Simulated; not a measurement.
# Mg interstitial in SiC: how the atoms around it move

A Mg interstitial in SiC, a crystal with space group P6₃mc: charge state +2, in a supercell of 109 atoms. The atoms were relaxed with r²SCAN.

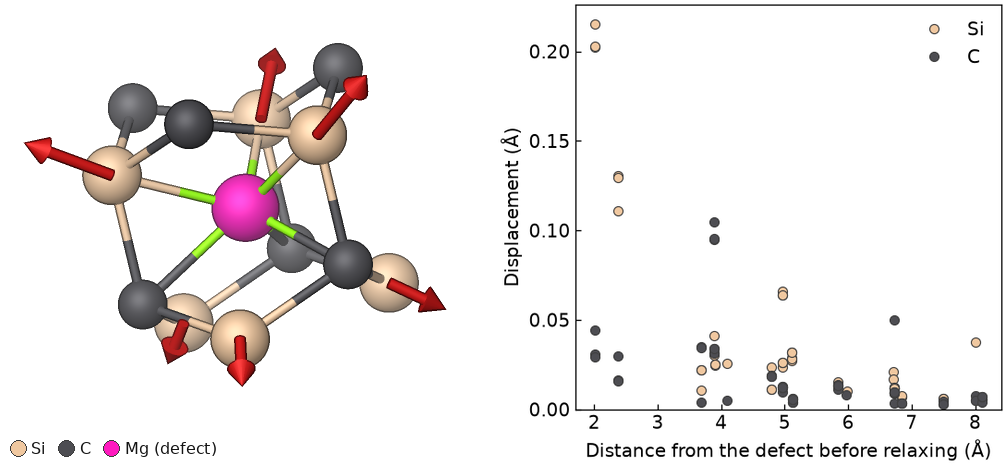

Left: the surroundings of the defect before relaxing, with arrows 7 times as long as the displacements. Right: how far each other atom moves.

The nearest neighbours of the Mg atom are three Si and three C. Their distance from it grows from 2.01 to 2.13 Å on average. They don't all do so alike: afterwards they lie between 2.02 and 2.24 Å away. The largest displacement of another atom is 0.22 Å; beyond 4.6 Å, half the shortest distance between a defect and its periodic image, no atom moves by more than 0.07 Å.

The run (relaxation of atoms, r2SCAN, MgSi54C54, 109 atoms, charge +2, k-mesh 1×1×1, cutoff 500 eV) took 4.2 min on 4 threads of Arm Neoverse V1, shared host.
